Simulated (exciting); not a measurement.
# The Lu L₃ edge of LiLuO₂ from the Bethe–Salpeter equation

LiLuO₂, trigonal, space group R3̄m (No. 166), with a = 3.274 Å and c = 15.098 Å. The absorbing Lu atom has six O at 2.22 Å as nearest neighbours. The all-electron program exciting solved the Bethe–Salpeter equation for the Lu L₃ edge on LDA bands, with 24 empty bands on 4 × 4 × 4 k-points and a Lorentzian half width of 2.34 eV. The legend names which part of the interaction between the excited electron and the core hole is kept.

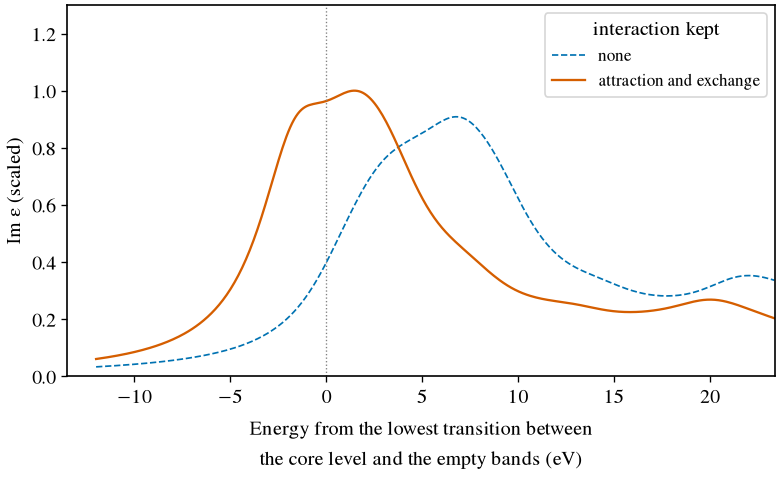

In the range drawn the curve without any interaction is highest at 6.8 eV, the one with the full interaction at 1.5 eV. Of the absorption drawn, the part below 3 eV rises from 23 to 52 %: the attraction between the electron and the hole moves weight down. The first bright line lies 1.7 eV below the plot's zero: there the electron is bound to the core hole, though the broadening merges the line with its neighbours. On 64 k-points such energies aren't converged. Leaving out the exchange part of the interaction changes the curve by at most 1 % of its height. Fine structure above the first lines is partly a ripple of the mesh. The computed onset is no measured edge energy, so only energy differences are shown. The run says nothing on whether this crystal structure is the stable one.

Wall times in the study that this comes from, which may hold more runs than are used here (exciting, LDA, LAPW, LiLuO2, 4 atoms, k-mesh 4×4×4), on shared hosts:

| run | empty bands | hardware | runs | wall time |
| --- | --- | --- | --- | --- |
| SCF | – | 4 MPI ranks of Arm Neoverse V1 | 2 | 30 to 34 s each |
| core-level BSE | 24 | 4 MPI ranks of Arm Neoverse V1 | 1 | 19 min |
| independent-particle core spectrum, from stored matrix elements | 24 | 4 threads of Arm Neoverse V1 | 1 | 3 s |
| core-level BSE without exchange, from stored matrix elements | 24 | 4 threads of Arm Neoverse V1 | 1 | 1.8 min |

Each time is that of one step. Some steps read the files of earlier runs, which need not all be listed here.
